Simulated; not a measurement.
**Run report: Mg₁₂SO₁₄, geometry relaxation (part 1 of 4)**

- system: Mg₁₂SO₁₄ (slab, 27 atoms in the cell)
- method: DFT PBE+D3(BJ), scalar-relativistic, plane waves, PAW, no spin polarisation

The structure derives from an entry of the Crystallography Open Database. The input holds or restrains some coordinates. Forces given for the steps count only the free coordinates. It belongs to a series of runs on one base structure; here: 1 SO2 a cell, flat, over a hollow Mg-Mg-Mg site. Figures and captions count atoms from 1; the log counts them from 0 in places.

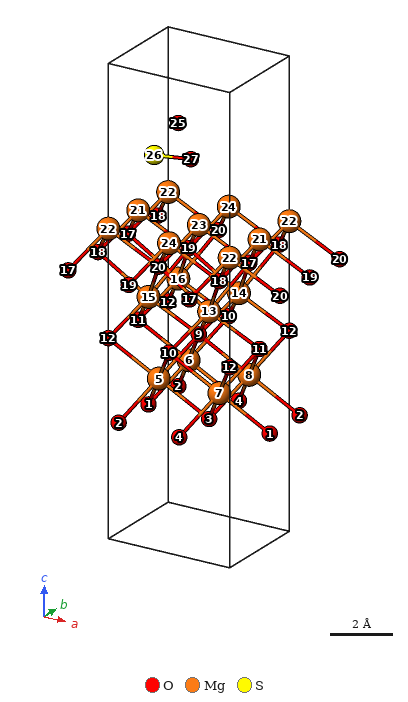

*The input geometry (ball-and-stick view of the cell of the calculation, with the vacuum cut short, seen slightly off an axis; bonded neighbours outside the cell are drawn too; atoms are numbered from 1 in the order of the input). An atom can appear more than once, as a periodic image.*

**Summary**

| quantity | value |
| --- | --- |
| outcome | converged under the restraints of the input |
| electrons treated | 210 |
| free energy | −31952.2115 eV |
| work function, top face | 4.06 eV |
| work function, bottom face | 10.08 eV |
| Fermi energy | −0.934 eV |
| gap on the k-point mesh | none (metallic) |
| final volume | 738.23 Å³ |
| work function (upper face) | 4.06 eV |
| largest force (length of the vector) at the end, held atoms and coordinates included | 2.793 eV/Å |
| hardware | 4 threads of Arm Neoverse V2, 24 GiB of memory available, shared host |
| wall time | 6.4 min (CPU time 25 min) |
| peak memory | 2 GiB |

Warnings of the run: the exchange-correlation potential is rough where the density is thin.

**The input**
```yaml
crystal:
  lattice:
    - [5.9506164706, 0.0, 0.0]
    - [-2.9753082353, 5.1533850317, 0.0]
    - [0.0, 0.0, 24.0733225033]
  atoms:
    - { symbol: O, position: [0.1666666667, 0.3333333333, 0.332318067] }
    - { symbol: O, position: [0.1666666667, 0.8333333333, 0.332318067] }
    - { symbol: O, position: [0.6666666667, 0.3333333333, 0.332318067] }
    - { symbol: O, position: [0.6666666667, 0.8333333333, 0.332318067] }
    - { symbol: Mg, position: [0.3333333333, 0.1666666667, 0.3827749368] }
    - { symbol: Mg, position: [0.3333333333, 0.6666666667, 0.3827749368] }
    - { symbol: Mg, position: [0.8333333333, 0.1666666667, 0.3827749368] }
    - { symbol: Mg, position: [0.8333333333, 0.6666666667, 0.3827749368] }
    - { symbol: O, position: [0.5, 0.5, 0.4332318067] }
    - { symbol: O, position: [0.5, 0.0, 0.4332318067] }
    - { symbol: O, position: [0.0, 0.5, 0.4332318067] }
    - { symbol: O, position: [0.0, 0.0, 0.4332318067] }
    - { symbol: Mg, position: [0.6666666667, 0.3333333333, 0.4797428819] }
    - { symbol: Mg, position: [0.6666666667, 0.8333333333, 0.4797428819] }
    - { symbol: Mg, position: [0.1666666667, 0.3333333333, 0.4797428819] }
    - { symbol: Mg, position: [0.1666666667, 0.8333333333, 0.4797428819] }
    - { symbol: O, position: [0.8333333333, 0.6666666667, 0.5362170796] }
    - { symbol: O, position: [0.8333333333, 0.1666666667, 0.5362170796] }
    - { symbol: O, position: [0.3333333333, 0.6666666667, 0.5362170796] }
    - { symbol: O, position: [0.3333333333, 0.1666666667, 0.5362170796] }
    - { symbol: Mg, position: [0.0, 0.5, 0.5833599643] }
    - { symbol: Mg, position: [0.0, 0.0, 0.5833599643] }
    - { symbol: Mg, position: [0.5, 0.5, 0.5833599643] }
    - { symbol: Mg, position: [0.5, 0.0, 0.5833599643] }
    - { symbol: O, position: [0.1666666667, 0.8333333333, 0.6930249264] }
    - { symbol: S, position: [0.3335671879, 1.090702947, 0.6930249264] }
    - { symbol: O, position: [0.5909196372, 1.1811565514, 0.6930249264] }
basis:
  ecutwfc: 420
kpoints:
  mp_grid: { grid: [3, 3, 1] }
hamiltonian:
  xc: pbe
  dispersion: d3bj
scf:
  occupations: { method: gaussian, width: 0.05 }
output:
  forces: true
  eigenvalues: true
  write_density: true
  write_potential: true
  elf: true
  volumetric_format: npy
relax:
  adjacent_minimum: "off"
  f_tol: 0.04
  max_steps: 100
  constraints: [{ sites: [0, 1, 2, 3, 4, 5, 6, 7, 8, 9, 10, 11] }]
efield:
  axis: 3
  dipole_correction: true
  ramp_width: 0.04
```

Launched with:
```bash
dft run input.yaml --threads 4 --pin off --max-ram 10240MiB --backend cpu --events-out ev --progress --plain --runs-dir out
```

**Log**
```
Engine: dft, aarch64-unknown-linux-gnu
Pseudopotentials: kind: paw
Pseudopotential: O, paw, valence charge 6, recommended cutoff 420 eV (normal), O.paw
Pseudopotential: Mg, paw, valence charge 10, recommended cutoff 420 eV (normal), Mg.paw
Pseudopotential: S, paw, valence charge 6, recommended cutoff 420 eV (normal), S.paw
Functional definition: PBE
  parameter kappa = 0.804
  parameter beta = 0.06672455060314922
  exchange = pbe_x(kappa = kappa, mu = beta*pi^2/3)
  correlation = pbe_c(beta = beta)
Crystal: 27 atoms, lattice volume = 738.228 Å³
Basis set: ecut = 420 eV, 14349 PW (Γ), exchange–correlation on 80×80×324 points (8 copies of the dense FFT grid, shifted against one another)
Bands: 132, of which v1, the nominal top of the filled ones, is band 105 counted from 1 (104 counted from 0)
Symmetry: 1 space group operations
Space group: P1 (ITA 1), of the structure as read, at distance tolerance 9.0e-5 Å
k-points: 5 of 9 (time reversal used)
Non-local potential: O, projectors of the file, l = 0: 2, l = 1: 2, l = 2: 1
Non-local potential: Mg, projectors of the file, l = 0: 3, l = 1: 2, l = 2: 1
Non-local potential: S, projectors of the file, l = 0: 2, l = 1: 2, l = 2: 2
PAW form: soft (Blöchl's): semilocal exchange-correlation on the pseudo side does not see the compensation charge
PAW one-centre angular grid: O, 110 points (default); XC on 64 Gauss nodes
PAW one-centre angular grid: Mg, 110 points (default); XC on 64 Gauss nodes
PAW one-centre angular grid: S, 110 points (default); XC on 64 Gauss nodes
Initial density: superposition of atomic densities (neutral atoms: chi_scale 0, normalization atom), corrected by the library's trained network
Initial wavefunctions: pseudopotential atomic-orbital guess
Functional: x = pbe(κ = 0.804, μ = 0.2195149727645171), c = pbe(β = 0.06672455060314922)
SCF iter   1: F=—  HF=-31949.108340 eV  |F-HF|=—  |Δ(HF+E_count)|=         —  Δρ=3.43e-2  dr2=9.54e1  ethr=1.77e-3  p=0.553 e·Å  D=1.35e-1 V/Å  ΔV_dip=-3.26 eV  dr2_dipole=4.68e1  V_vac-E_F(+/−)=6.25/9.52 eV  ⟨swp⟩=9.4  Hψ=3495  notcnv=0  defer=83
efield: sawtooth ramp at fractional position 0.9927 (placed from the atoms, in the widest stretch of the axis that holds none; the zero of the levels goes with the place), width 0.0400; the density the first Hamiltonian is built on has a dipole p = 0.553 e·Å; the dipole correction subtracts the counter field D = 1.35e-1 V/Å, which shifts the + side's vacuum level by -3.26 eV against the − side's; the planar-averaged density in the ramp window peaks in size at 2.5e-5 e/Å³
preconditioner: auto → LDOS  [insulator: Δε(μ)=0.102 eV  Ē_g=13.298 eV  σ=0.050 eV  W_gap=0.81  n_scr=136 (ndim 8)  ℏωp=14.5 eV  f_vac=0.567  D(μ)=11.61/eV (n_scr^D=66)  ε∞_Penn≈2.2  β→1.0]
SCF iter   2: F=—  HF=-31947.001412 eV  |F-HF|=—  |Δ(HF+E_count)|=    2.11e0  Δρ=1.95e-2  dr2=1.78e1  ethr=1.77e-3  p=1.026 e·Å  D=2.52e-1 V/Å  ΔV_dip=-6.06 eV  dr2_dipole=8.73e0  V_vac-E_F(+/−)=4.07/10.13 eV  ⟨swp⟩=2.2  Hψ=835  notcnv=0  defer=106
SCF iter   3: F=—  HF=-31947.087380 eV  |F-HF|=—  |Δ(HF+E_count)|=   8.60e-2  Δρ=1.29e-2  dr2=1.12e1  ethr=1.77e-3  p=0.991 e·Å  D=2.43e-1 V/Å  ΔV_dip=-5.85 eV  dr2_dipole=4.58e0  V_vac-E_F(+/−)=4.26/10.11 eV  ⟨swp⟩=2.0  Hψ=778  notcnv=0  defer=108
SCF iter   4: F=—  HF=-31946.890589 eV  |F-HF|=—  |Δ(HF+E_count)|=   1.97e-1  Δρ=1.03e-2  dr2=7.75e0  ethr=1.77e-3  p=0.919 e·Å  D=2.25e-1 V/Å  ΔV_dip=-5.42 eV  dr2_dipole=3.83e0  V_vac-E_F(+/−)=4.55/9.97 eV  ⟨swp⟩=2.0  Hψ=745  notcnv=0  defer=108
SCF iter   5: F=—  HF=-31946.865030 eV  |F-HF|=—  |Δ(HF+E_count)|=   2.56e-2  Δρ=7.14e-3  dr2=2.81e0  ethr=1.77e-3  p=0.976 e·Å  D=2.39e-1 V/Å  ΔV_dip=-5.76 eV  dr2_dipole=1.47e0  V_vac-E_F(+/−)=4.32/10.08 eV  ⟨swp⟩=1.0  Hψ=594  notcnv=0  defer=108
SCF iter   6: F=—  HF=-31946.851751 eV  |F-HF|=—  |Δ(HF+E_count)|=   1.33e-2  Δρ=1.81e-3  dr2=1.24e-1  ethr=1.34e-3  p=0.955 e·Å  D=2.34e-1 V/Å  ΔV_dip=-5.64 eV  dr2_dipole=5.97e-2  V_vac-E_F(+/−)=4.43/10.07 eV  ⟨swp⟩=1.0  Hψ=718  notcnv=0  defer=108
SCF iter   7: F=—  HF=-31946.856261 eV  |F-HF|=—  |Δ(HF+E_count)|=   4.51e-3  Δρ=1.74e-3  dr2=2.11e-1  ethr=5.90e-5  p=0.947 e·Å  D=2.32e-1 V/Å  ΔV_dip=-5.59 eV  dr2_dipole=1.03e-1  V_vac-E_F(+/−)=4.47/10.06 eV  ⟨swp⟩=2.0  Hψ=727  notcnv=0  defer=108
SCF iter   8: F=—  HF=-31946.855931 eV  |F-HF|=—  |Δ(HF+E_count)|=   3.30e-4  Δρ=1.21e-3  dr2=1.02e-1  ethr=5.90e-5  p=0.949 e·Å  D=2.33e-1 V/Å  ΔV_dip=-5.60 eV  dr2_dipole=5.01e-2  V_vac-E_F(+/−)=4.46/10.06 eV  ⟨swp⟩=1.2  Hψ=595  notcnv=0  defer=108
SCF iter   9: F=—  HF=-31946.855710 eV  |F-HF|=—  |Δ(HF+E_count)|=   2.21e-4  Δρ=2.65e-4  dr2=2.16e-3  ethr=4.88e-5  p=0.952 e·Å  D=2.33e-1 V/Å  ΔV_dip=-5.62 eV  dr2_dipole=8.04e-4  V_vac-E_F(+/−)=4.45/10.07 eV  ⟨swp⟩=1.8  Hψ=601  notcnv=0  defer=108
SCF iter  10: F=—  HF=-31946.856077 eV  |F-HF|=—  |Δ(HF+E_count)|=   3.67e-4  Δρ=1.32e-4  dr2=2.84e-4  ethr=1.03e-6  p=0.952 e·Å  D=2.33e-1 V/Å  ΔV_dip=-5.62 eV  dr2_dipole=6.93e-5  V_vac-E_F(+/−)=4.45/10.07 eV  ⟨swp⟩=2.4  Hψ=804  notcnv=0  defer=108
SCF iter  11: F=—  HF=-31946.856111 eV  |F-HF|=—  |Δ(HF+E_count)|=   3.32e-5  Δρ=9.67e-5  dr2=1.65e-4  ethr=1.35e-7  p=0.953 e·Å  D=2.34e-1 V/Å  ΔV_dip=-5.62 eV  dr2_dipole=4.79e-5  V_vac-E_F(+/−)=4.45/10.08 eV  ⟨swp⟩=2.0  Hψ=664  notcnv=0  defer=108
SCF iter  12: F=-31946.856155 eV  HF=-31946.856140 eV  |F-HF|=1.49e-5  |Δ(HF+E_count)|=   2.91e-5  Δρ=6.21e-5  dr2=3.76e-5  ethr=1.90e-8  p=0.953 e·Å  D=2.33e-1 V/Å  ΔV_dip=-5.62 eV  dr2_dipole=1.39e-7  V_vac-E_F(+/−)=4.45/10.07 eV  ⟨swp⟩=31.0  Hψ=8209  notcnv=0
SCF 1 converged in 12 iterations: F = -31946.856155 eV  dr2 = 3.76e-5
  greatest PAW one-centre occupation: 1.000 electrons in one spin orbital (limit 2), on the Mg atom at site 15 (counted from 0), in its partial waves of l = 0
relax step   1: F+E_penalty+E_count = -31946.85615459 eV  Δ(F+E_penalty+E_count) = +0.000e0 eV  max|allowed force component| = 1.064e1 eV/Å  Δτ_max = 0.0000 Å  (12 SCF iters, dr2 threshold 4.00e-5 eV, accepted)
Initial density: handed on by an earlier stage of this run
Initial wavefunctions: those handed on with the density
iter 1 solved again at ethr=1.41e-4 eV; its pass at ethr=3.10e-3 eV (dr2=2.96e-1 eV) is discarded
SCF iter   1: F=—  HF=-31948.154347 eV  |F-HF|=—  |Δ(HF+E_count)|=         —  Δρ=7.87e-3  dr2=2.98e-1  ethr=1.41e-4  p=0.953 e·Å  D=2.33e-1 V/Å  ΔV_dip=-5.62 eV  dr2_dipole=1.88e-2  V_vac-E_F(+/−)=4.46/10.08 eV  ⟨swp⟩=2.0  Hψ=2673  notcnv=0  defer=108
efield: sawtooth ramp at fractional position 0.9927 (handed on by an earlier solve), width 0.0400; the density the first Hamiltonian is built on has a dipole p = 0.953 e·Å; the dipole correction subtracts the counter field D = 2.33e-1 V/Å, which shifts the + side's vacuum level by -5.62 eV against the − side's; the planar-averaged density in the ramp window peaks in size at 5.6e-6 e/Å³
preconditioner: auto → LDOS  [metal: Δε(μ)=0.032 eV  Ē_g=12.681 eV  σ=0.050 eV  W_gap=0.34  n_scr=136 (ndim 8)  ℏωp=14.5 eV  f_vac=0.565  D(μ)=25.06/eV (n_scr^D=192)  β→1.0]
SCF iter   2: F=—  HF=-31948.102710 eV  |F-HF|=—  |Δ(HF+E_count)|=   5.16e-2  Δρ=3.77e-3  dr2=2.57e-1  ethr=1.41e-4  p=0.928 e·Å  D=2.27e-1 V/Å  ΔV_dip=-5.48 eV  dr2_dipole=8.05e-2  V_vac-E_F(+/−)=4.61/10.08 eV  ⟨swp⟩=3.0  Hψ=1101  notcnv=0  defer=108
SCF iter   3: F=—  HF=-31948.077341 eV  |F-HF|=—  |Δ(HF+E_count)|=   2.54e-2  Δρ=8.07e-4  dr2=1.10e-2  ethr=1.23e-4  p=0.933 e·Å  D=2.29e-1 V/Å  ΔV_dip=-5.50 eV  dr2_dipole=1.36e-3  V_vac-E_F(+/−)=4.57/10.08 eV  ⟨swp⟩=2.0  Hψ=1072  notcnv=0  defer=108
SCF iter   4: F=—  HF=-31948.078370 eV  |F-HF|=—  |Δ(HF+E_count)|=   1.03e-3  Δρ=4.95e-4  dr2=5.27e-3  ethr=5.23e-6  p=0.928 e·Å  D=2.28e-1 V/Å  ΔV_dip=-5.48 eV  dr2_dipole=6.82e-6  V_vac-E_F(+/−)=4.60/10.07 eV  ⟨swp⟩=3.0  Hψ=779  notcnv=0  defer=108
SCF iter   5: F=—  HF=-31948.078251 eV  |F-HF|=—  |Δ(HF+E_count)|=   1.19e-4  Δρ=3.90e-4  dr2=3.09e-3  ethr=2.51e-6  p=0.927 e·Å  D=2.27e-1 V/Å  ΔV_dip=-5.47 eV  dr2_dipole=1.02e-4  V_vac-E_F(+/−)=4.60/10.07 eV  ⟨swp⟩=2.0  Hψ=828  notcnv=0  defer=108
SCF iter   6: F=—  HF=-31948.078021 eV  |F-HF|=—  |Δ(HF+E_count)|=   2.31e-4  Δρ=2.25e-4  dr2=1.56e-3  ethr=1.47e-6  p=0.925 e·Å  D=2.27e-1 V/Å  ΔV_dip=-5.46 eV  dr2_dipole=7.18e-4  V_vac-E_F(+/−)=4.62/10.07 eV  ⟨swp⟩=2.2  Hψ=759  notcnv=0  defer=108
SCF iter   7: F=—  HF=-31948.078006 eV  |F-HF|=—  |Δ(HF+E_count)|=   1.45e-5  Δρ=1.79e-4  dr2=8.45e-4  ethr=7.43e-7  p=0.924 e·Å  D=2.27e-1 V/Å  ΔV_dip=-5.45 eV  dr2_dipole=3.73e-4  V_vac-E_F(+/−)=4.62/10.07 eV  ⟨swp⟩=2.0  Hψ=694  notcnv=0  defer=108
SCF iter   8: F=—  HF=-31948.077994 eV  |F-HF|=—  |Δ(HF+E_count)|=   1.19e-5  Δρ=1.11e-4  dr2=7.26e-5  ethr=4.76e-8  p=0.924 e·Å  D=2.26e-1 V/Å  ΔV_dip=-5.45 eV  dr2_dipole=8.11e-6  V_vac-E_F(+/−)=4.62/10.07 eV  ⟨swp⟩=29.0  Hψ=7907  notcnv=0
SCF iter   9: F=-31948.078006 eV  HF=-31948.077988 eV  |F-HF|=1.75e-5  |Δ(HF+E_count)|=   6.21e-6  Δρ=4.12e-5  dr2=1.55e-5  ethr=3.46e-8  p=0.923 e·Å  D=2.26e-1 V/Å  ΔV_dip=-5.45 eV  dr2_dipole=3.80e-7  V_vac-E_F(+/−)=4.62/10.07 eV  ⟨swp⟩=17.4  Hψ=6963  notcnv=0
SCF 2 converged in 9 iterations: F = -31948.078006 eV  dr2 = 1.55e-5
relax step   2: F+E_penalty+E_count = -31948.07800550 eV  Δ(F+E_penalty+E_count) = -1.222e0 eV  max|allowed force component| = 4.516e0 eV/Å  Δτ_max = 0.1948 Å  (9 SCF iters, dr2 threshold 1.00e-4 eV, accepted)
[... from here on the SCF iterations and repeated set-up lines of each step are left out, up to the last step ...]
SCF 3 converged in 11 iterations: F = -31948.683436 eV  dr2 = 2.75e-5
relax step   3: F+E_penalty+E_count = -31948.68343598 eV  Δ(F+E_penalty+E_count) = -6.054e-1 eV  max|allowed force component| = 1.498e0 eV/Å  Δτ_max = 0.1949 Å  (11 SCF iters, dr2 threshold 1.00e-4 eV, accepted)
SCF 4 converged in 9 iterations: F = -31949.213202 eV  dr2 = 8.98e-5
relax step   4: F+E_penalty+E_count = -31949.21320151 eV  Δ(F+E_penalty+E_count) = -5.298e-1 eV  max|allowed force component| = 1.320e0 eV/Å  Δτ_max = 0.1952 Å  (9 SCF iters, dr2 threshold 1.00e-4 eV, accepted)
SCF 5 converged in 8 iterations: F = -31949.922199 eV  dr2 = 9.91e-5
relax step   5: F+E_penalty+E_count = -31949.92219870 eV  Δ(F+E_penalty+E_count) = -7.090e-1 eV  max|allowed force component| = 1.420e0 eV/Å  Δτ_max = 0.1933 Å  (8 SCF iters, dr2 threshold 1.00e-4 eV, accepted)
SCF 6 converged in 9 iterations: F = -31950.600847 eV  dr2 = 2.46e-5
relax step   6: F+E_penalty+E_count = -31950.60084666 eV  Δ(F+E_penalty+E_count) = -6.786e-1 eV  max|allowed force component| = 1.576e0 eV/Å  Δτ_max = 0.1956 Å  (9 SCF iters, dr2 threshold 1.00e-4 eV, accepted)
SCF 7 converged in 8 iterations: F = -31951.118767 eV  dr2 = 2.80e-5
relax step   7: F+E_penalty+E_count = -31951.11876719 eV  Δ(F+E_penalty+E_count) = -5.179e-1 eV  max|allowed force component| = 1.374e0 eV/Å  Δτ_max = 0.1951 Å  (8 SCF iters, dr2 threshold 1.00e-4 eV, accepted)
SCF 8 converged in 8 iterations: F = -31951.499786 eV  dr2 = 2.16e-5
relax step   8: F+E_penalty+E_count = -31951.49978607 eV  Δ(F+E_penalty+E_count) = -3.810e-1 eV  max|allowed force component| = 8.219e-1 eV/Å  Δτ_max = 0.1950 Å  (8 SCF iters, dr2 threshold 1.00e-4 eV, accepted)
SCF 9 converged in 8 iterations: F = -31951.807738 eV  dr2 = 1.45e-5
relax step   9: F+E_penalty+E_count = -31951.80773780 eV  Δ(F+E_penalty+E_count) = -3.080e-1 eV  max|allowed force component| = 4.733e-1 eV/Å  Δτ_max = 0.1950 Å  (8 SCF iters, dr2 threshold 1.00e-4 eV, accepted)
SCF 10 converged in 8 iterations: F = -31952.019838 eV  dr2 = 6.07e-5
relax step  10: F+E_penalty+E_count = -31952.01983810 eV  Δ(F+E_penalty+E_count) = -2.121e-1 eV  max|allowed force component| = 3.457e-1 eV/Å  Δτ_max = 0.1926 Å  (8 SCF iters, dr2 threshold 7.43e-5 eV, accepted)
SCF 11 converged in 10 iterations: F = -31952.163592 eV  dr2 = 2.96e-5
relax step  11: F+E_penalty+E_count = -31952.16359249 eV  Δ(F+E_penalty+E_count) = -1.438e-1 eV  max|allowed force component| = 1.814e-1 eV/Å  Δτ_max = 0.2000 Å  (10 SCF iters, dr2 threshold 3.96e-5 eV, accepted)
SCF 12 converged in 14 iterations: F = -31952.205675 eV  dr2 = 7.20e-6
relax step  12: F+E_penalty+E_count = -31952.20567487 eV  Δ(F+E_penalty+E_count) = -4.208e-2 eV  max|allowed force component| = 1.143e-1 eV/Å  Δτ_max = 0.1750 Å  (14 SCF iters, dr2 threshold 9.05e-6 eV, accepted)
SCF 13 converged in 10 iterations: F = -31952.209491 eV  dr2 = 3.44e-6
relax step  13: F+E_penalty+E_count = -31952.20949074 eV  Δ(F+E_penalty+E_count) = -3.816e-3 eV  max|allowed force component| = 2.275e-1 eV/Å  Δτ_max = 0.0868 Å  (10 SCF iters, dr2 threshold 3.60e-6 eV, accepted)
SCF 14 converged in 6 iterations: F = -31952.211223 eV  dr2 = 1.14e-5
relax step  14: F+E_penalty+E_count = -31952.21122312 eV  Δ(F+E_penalty+E_count) = -1.732e-3 eV  max|allowed force component| = 4.008e-2 eV/Å  Δτ_max = 0.0199 Å  (6 SCF iters, dr2 threshold 2.06e-5 eV, accepted)
```
